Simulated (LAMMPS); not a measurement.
System: Cd, space group Fm-3m (No. 225).

Input file:
```
units metal
atom_style atomic
boundary p p p
atom_modify map array
read_data data.Cd
replicate 4 4 4
pair_style sw
pair_coeff * * CdTeZnSeHgS0.sw Cd
neighbor 2.0 bin
neigh_modify every 1 delay 0 check yes one 10000 page 200000
group cell id 1:1
thermo_style custom step temp pe ke etotal press pxx pyy pzz pyz pxz pxy lx ly lz xy xz yz fmax
thermo_modify norm no format float %.10g
thermo 1
dump d cell custom 1 dump.txt id type xsu ysu zsu fx fy fz
dump_modify d sort id format float %.9g
run 0
undump d
thermo 0
thermo_style custom step pe press vol pxx pyy pzz pyz pxz pxy fmax
thermo_modify norm no format float %.10g
change_box all x scale 0.979586108716 y scale 0.979586108716 z scale 0.979586108716 xy final $(xy*0.979586108716) xz final $(xz*0.979586108716) yz final $(yz*0.979586108716) remap units box
run 0
print "eos $(vol/atoms:%.8f) $(pe/atoms:%.9f) $(press:%.4f)"
change_box all x scale 1.007042485551 y scale 1.007042485551 z scale 1.007042485551 xy final $(xy*1.007042485551) xz final $(xz*1.007042485551) yz final $(yz*1.007042485551) remap units box
run 0
print "eos $(vol/atoms:%.8f) $(pe/atoms:%.9f) $(press:%.4f)"
change_box all x scale 1.006896769663 y scale 1.006896769663 z scale 1.006896769663 xy final $(xy*1.006896769663) xz final $(xz*1.006896769663) yz final $(yz*1.006896769663) remap units box
run 0
print "eos $(vol/atoms:%.8f) $(pe/atoms:%.9f) $(press:%.4f)"
change_box all x scale 1.006756961724 y scale 1.006756961724 z scale 1.006756961724 xy final $(xy*1.006756961724) xz final $(xz*1.006756961724) yz final $(yz*1.006756961724) remap units box
run 0
print "eos $(vol/atoms:%.8f) $(pe/atoms:%.9f) $(press:%.4f)"
change_box all x scale 1.006622709560 y scale 1.006622709560 z scale 1.006622709560 xy final $(xy*1.006622709560) xz final $(xz*1.006622709560) yz final $(yz*1.006622709560) remap units box
run 0
print "eos $(vol/atoms:%.8f) $(pe/atoms:%.9f) $(press:%.4f)"
change_box all x scale 1.006493688448 y scale 1.006493688448 z scale 1.006493688448 xy final $(xy*1.006493688448) xz final $(xz*1.006493688448) yz final $(yz*1.006493688448) remap units box
run 0
print "eos $(vol/atoms:%.8f) $(pe/atoms:%.9f) $(press:%.4f)"
change_box all x scale 1.006369598483 y scale 1.006369598483 z scale 1.006369598483 xy final $(xy*1.006369598483) xz final $(xz*1.006369598483) yz final $(yz*1.006369598483) remap units box
run 0
print "eos $(vol/atoms:%.8f) $(pe/atoms:%.9f) $(press:%.4f)"
```

Command:
```bash
lmp -in in.lammps -log none -nocite
```

Method: interatomic potential or force field; energies at scaled volumes of the given cell, shape and fractions fixed unless a setting frees them, counted from the fit's minimum, third-order Birch-Murnaghan fit (LAMMPS 22 Jul 2025 update 4).

method Stillinger-Weber; potentials CdTeZnSeHgS0.sw.

Predict the energy and pressure against volume. The volume takes the values 20.52, 20.95, 21.39, 21.83, 22.26, 22.70, 23.14 Å³/atom.

A third-order Birch–Murnaghan fit gives V0 = 23.05 Å³/atom, B0 = 256 GPa and B′ = 5.0. The energy falls from 280 meV/atom at volume 20.52 Å³/atom to 0 meV/atom at 23.14 Å³/atom. The pressure falls from 39.73 GPa at volume 20.52 Å³/atom to −0.87 GPa at 23.14 Å³/atom, and changes sign near 23.06 Å³/atom.

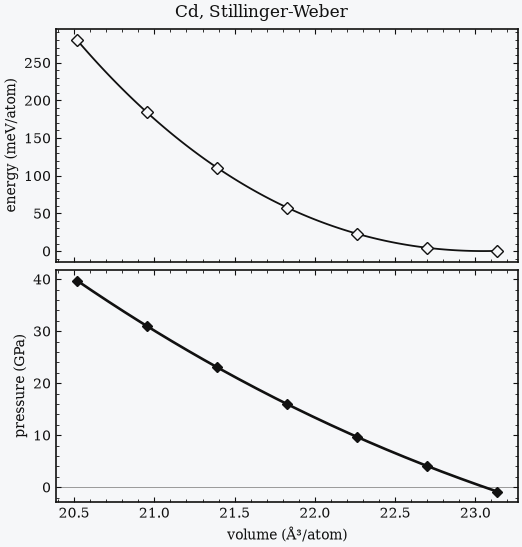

Caveats: the fit and the printed pressures don't fully agree, or the minimum lies near the end of the range; the method fails on this cell.

The LAMMPS run behind this took 0.08 s of wall time on one thread of Arm Neoverse V2. The host was shared with other jobs.
